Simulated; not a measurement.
# G0W0 on several functionals: SnS2 (P6_3mc), part 2 of 2

One-shot GW is not self-consistent; how far does the start matter for SnS2 (P6_3mc)?

G0W0 on several functionals, plane waves, PAW. Known limits of the many-body steps: not at the basis limit; no spin-orbit coupling.

So far. Step 2 (G0W0 on LDA): The gap on the mesh goes from 1.23 eV to 2.15 eV, a correction of +0.92 eV. Between the two edge states, bare exchange in place of the xc potential would open the gap by 6.00 eV, and correlation takes back 5.09 eV.

In doubt: masses and optical values from hybrid runs of this build are listed as unsure (steps 3, 4), which bears on the screening that GW takes from such a start.

### 3. G0W0 on HSE06

The same correction from a different start measures what one shot leaves open.

This step: G0W0 on HSE06, plane waves, PAW; PAW set soft_1.

The input, input.yaml:

```yaml
crystal:
  lattice:
    - [3.6758468805, 0.0, 0.0]
    - [-1.8379234402, 3.1833767789, 0.0]
    - [0.0, 0.0, 12.33894862]
  atoms:
    - { symbol: Sn, position: [0.33333333, 0.66666667, 0.62501007] }
    - { symbol: Sn, position: [0.66666667, 0.33333333, 0.12501007] }
    - { symbol: S, position: [0.66666667, 0.33333333, 0.74340412] }
    - { symbol: S, position: [0.33333333, 0.66666667, 0.24340412] }
    - { symbol: S, position: [0.0, 0.0, 0.00658781] }
    - { symbol: S, position: [0.0, 0.0, 0.50658781] }
kpoints:
  mp_grid: { grid: [6, 6, 2] }
hamiltonian:
  xc: hse06
  pseudopotentials: { kind: paw, paw: { folder: soft_1 } }
scf:
  occupations: { method: fixed }
gw:
  n_empty_bands: 497
  ecut_chi: 132
  qp_bands: [v2, c2]
  qp_kpoints: band_edges
  screening: { model: contour_deformation }
```

Run with:

```
dft run input.yaml --threads 4 --pin off --max-ram 138240MiB --backend cuda --events-out ev --progress --plain --runs-dir out --devices 1 --max-vram 26GiB
```

Numbers of over 12 decimals in the logs are rounded to 6 here.

What it wrote:

```text
GPUs: using 1 of 1 available (devices: 1).
[...]
davidson cushion auto → on  (no smearing: the cushion is to keep the highest requested band from converging to the state above it; pin scf.eigensolver.cushion to override)
[...]
GPU FFT provider: cuFFT
GPU libraries: cuBLAS 13.8.2, cuFFT 12.4.0, cuSOLVER 12.3.4
Crystal: 6 atoms, lattice volume = 144.386 Å³
Basis set: ecut = 420 eV, 2837 PW (Γ)
Bands: 32, of which v1, the nominal top of the filled ones, is band 26 counted from 1 (25 counted from 0)
Symmetry: 12 space group operations
[...]
k-points: 14 of 72
[...]
GPU buffer pool allocated for 56250 grid points (all kernels)
[...]
SCF iter   1: F=—  HF=-15659.329524 eV  |F-HF|=—  |Δ(HF+E_count)|=         —  Δρ=3.14e-2  dr2=1.56e0  ethr=1.00e-1  ⟨swp⟩=4.1  Hψ=1381  notcnv=0
[...]
SCF iter   6: F=-15659.054617 eV  HF=-15659.054621 eV  |F-HF|=4.80e-6  |Δ(HF+E_count)|=   2.92e-7  Δρ=6.80e-5  dr2=1.03e-5  ethr=4.16e-7  ⟨swp⟩=3.9  Hψ=1238  notcnv=0
SCF 1 stopped early in 6 iterations: F = -15659.054617 eV  dr2 = 1.03e-5
[...]
GPU FFT provider: cuFFT
GPU libraries: cuBLAS 13.8.2, cuFFT 12.4.0, cuSOLVER 12.3.4
[...]
GPU buffer pool allocated for 56250 grid points (all kernels)
[...]
Free energy (F): -15669.509097 eV
Frozen-core exchange: fock
[...]
Internal energy: -15669.509097 eV  (E = F + TS)
E sigma→0 (E₀):  -15669.509097 eV
Fermi energy:    5.024672 eV
[...]
--- Band table (eV; the first three rows and the last of 14) ---
  k-point 0: bands = [... 22 lower, 4.8043, 4.8834, 4.8834, 4.8929, 7.9428, 8.9348, 9.6697]
  k-point 1: bands = [... 22 lower, 4.8468, 4.8468, 4.8468, 4.8468, 8.5047, 8.5047, 9.7142]
  k-point 2: bands = [... 22 lower, 3.9239, 4.8952, 4.8990, 5.0247, 8.8345, 8.9520, 10.5426]
  k-point 13: bands = [... 22 lower, 4.2763, 4.2763, 4.2764, 4.2764, 8.6556, 8.6556, 12.3244]
  guard bands above this table: 3 of the run's 32 bands. The solve was not asked for them (output.publish_guard_bands: true or output.eigenvalues: true publishes all)
[...]
0    25      4.8834   -18.3439     1.6452   -16.4706  0.7717     4.6547     4.6553  root
     0    26      4.8929   -18.3617     1.9896   -16.1021  0.7672     4.6219     4.6229  root
     0    27      7.9428   -11.1377    -3.5094   -14.7716  0.8108     8.0673     8.0671  root
     0    28      8.9348   -11.7389    -3.7558   -15.6911  0.7995     9.1315     9.1311  root
     1    25      4.8468   -18.3215     1.6591   -16.4341  0.7713     4.6178     4.6184  root
     1    26      4.8468   -18.3215     1.6591   -16.4341  0.7713     4.6178     4.6184  root
     1    27      8.5047   -11.6347    -3.5889   -15.3888  0.8041     8.6701     8.6698  root
     1    28      8.5047   -11.6347    -3.5889   -15.3888  0.8041     8.6701     8.6698  root
[...]
12    25      4.2431   -17.7386     2.0479   -15.4168  0.7619     3.9681     3.9693  root
    12    26      4.6380   -18.1940     1.9409   -15.9908  0.7657     4.3747     4.3757  root
    12    27      8.7226   -10.9271    -3.6896   -14.8477  0.7896     8.9542     8.9536  root
    12    28      8.7226   -10.9271    -3.6896   -14.8477  0.7896     8.9542     8.9536  root
```

Run time: 65 s. Hardware: 1 × NVIDIA H100 80GB HBM3 (shared by 3 runs) with 4 threads of AMD EPYC 7R13 (Zen 3), shared host; peak memory 2.2 GiB.

This step gave:

```
bands summed                                 : 523
RPA ε∞ on this mesh (eigenvalues)            : 3.763, 6.064, 6.064
plane waves in the screening matrix          : 497
q-points in the mesh                         : 72
G0W0 gap on the mesh                         : 2.658 eV
k of the valence top                         : 0, 0.1667, 0
k of the conduction bottom                   : 0, -0.5, 0
starting gap on the mesh                     : 2.244 eV
Z at the valence top                         : 0.7725
Z at the conduction bottom                   : 0.8068
least direct G0W0 gap on the computed points : 2.891 eV
```

Against the run with 6×6×2 mesh, 497 empty bands, screening to 132 eV, PAW set soft_1 files on LDA, the gap moves by +0.51 eV, while the start moved by +1.01 eV.

### 4. G0W0 on PBE0

This step: G0W0 on PBE0, plane waves, PAW; PAW set soft_1.

Edit input.yaml of step 3 so:

```diff
@@ -15,3 +15,3 @@
 hamiltonian:
-  xc: hse06
+  xc: pbe0
   pseudopotentials: { kind: paw, paw: { folder: soft_1 } }
```

What it wrote:

```text
GPUs: using 1 of 1 available (devices: 1).
[...]
GPU FFT provider: cuFFT
GPU libraries: cuBLAS 13.8.2, cuFFT 12.4.0, cuSOLVER 12.3.4
Crystal: 6 atoms, lattice volume = 144.386 Å³
Basis set: ecut = 420 eV, 2837 PW (Γ)
Bands: 32, of which v1, the nominal top of the filled ones, is band 26 counted from 1 (25 counted from 0)
Symmetry: 12 space group operations
[...]
k-points: 14 of 72
[...]
1    27      8.8248   -11.5994    -3.5291   -15.0551  0.8175     8.7515     8.7514  root
     1    28      8.8248   -11.5994    -3.5291   -15.0551  0.8175     8.7515     8.7514  root
[...]
12    25      3.8584   -17.7556     1.9279   -15.8144  0.7798     3.8452     3.8452  root
    12    26      4.2624   -18.2052     1.8295   -16.3725  0.7826     4.2593     4.2593  root
    12    27      9.0862   -10.8979    -3.6009   -14.4608  0.8051     9.0483     9.0483  root
    12    28      9.0862   -10.8979    -3.6009   -14.4608  0.8051     9.0483     9.0483  root
[key lines of the parts left out:]
Free energy (F): -15668.785277 eV
Fermi energy:    4.664641 eV
```

Elapsed: 81 s, on 1 × NVIDIA H100 80GB HBM3 (shared by 3 runs) with 4 threads; peak memory 2.2 GiB.

Numbers from this step:

```yaml
bands_summed: 523
rpa_eps_infinity_on_this_mesh_eigenvalues: 3.519, 5.479, 5.479
plane_waves_in_the_screening_matrix: 497
g0w0_gap_on_the_mesh: 2.832 eV
k_of_the_valence_top: 0, 0.1667, 0
k_of_the_conduction_bottom: 0, -0.5, 0
starting_gap_on_the_mesh: 2.935 eV
least_direct_g0w0_gap_on_the_computed_points: 3.069 eV
```

Against the run with 6×6×2 mesh, 497 empty bands, screening to 132 eV, PAW set soft_1 files on HSE06, the gap moves by +0.17 eV, while the start moved by +0.69 eV.

### 5. Side by side

All on the 6×6×2 mesh with 497 empty bands and screening to 132 eV. Times are wall times on 1 × NVIDIA H100 80GB HBM3 (shared by 3 runs) with 4 threads of AMD EPYC 7R13 (Zen 3), shared host, good to a factor of about two.

```
start  starting gap (eV)  shift (eV)  G0W0 gap (eV)  RPA ε∞ (harmonic mean)  Z (valence, conduction)  time
  LDA               1.23       +0.92           2.15                    6.98               0.73, 0.77  30 s
HSE06               2.24       +0.41           2.66                    5.04               0.77, 0.81  65 s
 PBE0               2.94       −0.10           2.83                    4.62               0.79, 0.82  81 s
```

The parts of the quasiparticle energy at the two band edges (eV; QP = start + Σx + Σc − Vxc):

```
  run               edge  start      Σx     Σc     Vxc     Z    QP
  LDA        valence top   5.39  -18.25   1.72  -16.11  0.73  4.96
  LDA  conduction bottom   6.63  -10.41  -3.37  -14.26  0.77  7.12
HSE06        valence top   5.02  -18.32   1.64  -16.45  0.77  4.79
HSE06  conduction bottom   7.27  -10.01  -3.32  -13.51  0.81  7.45
 PBE0        valence top   4.66  -18.34   1.54  -16.82  0.79  4.69
 PBE0  conduction bottom   7.60   -9.98  -3.26  -13.16  0.82  7.52
```

For a hybrid start, Vxc holds its share of exact exchange.

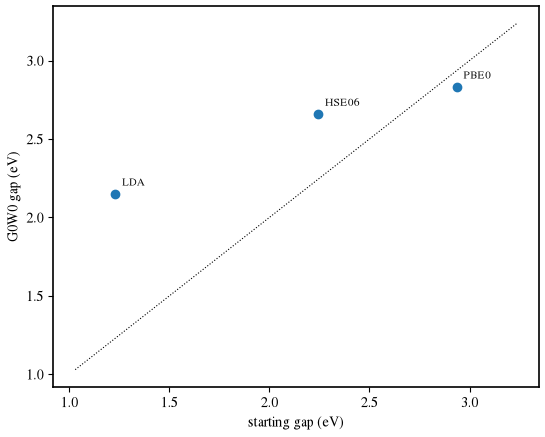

G0W0 gap against starting gap; on the dotted line the correction would vanish.

### 6. Outcome

* G0W0@LDA: 2.15 eV (start 1.23 eV)
* G0W0@HSE06: 2.66 eV (start 2.24 eV)
* G0W0@PBE0: 2.83 eV (start 2.94 eV)
* known limits: not at the basis limit; no spin-orbit coupling

What this shows: The starting gaps span 1.71 eV and the G0W0 gaps 0.68 eV. Between LDA and PBE0, 0.68 eV of the 1.71 eV survives, 40 %. PBE0 screens less than LDA (ε∞ 4.62 against 6.98). Of the 0.68 eV by which its G0W0 gap is higher, the correlation part gives +0.28 eV, and exchange with the one-particle terms, which follow the orbitals, +0.40 eV. On PBE0 the correction is negative: that start lies above its own G0W0 value. The smallest correction, −0.10 eV, is on PBE0, the start nearest to reproducing itself. Bands and cutoff are finite, so the gap is not at the basis limit. The miss can reach some tenths of an eV and take either sign; the mesh is an error of its own. The program warns that the mesh is coarse for exact exchange, which bears on the hybrid start's gap. The many-body steps are scalar-relativistic: spin-orbit coupling is not in them.

[Paths, hosts, dates, memory and timing lines, banners, echoed tables and standing remarks are left out of the program output.]

[Logs are printed without paths, hosts, clocks, repeated set-up lines and the standing remarks that a program may print on its own settings, such as how far it seeks lower states.]

[Runs of the session that timed out or met a known fault of the program may be left out.]

[Cells called generated may have been cut or substituted from an entry of the Crystallography Open Database or the Materials Project.]

[Hosts, paths, dates, database ids (printed as entryN), source tags and the programs' standing remarks are cut or masked in the printed files.]
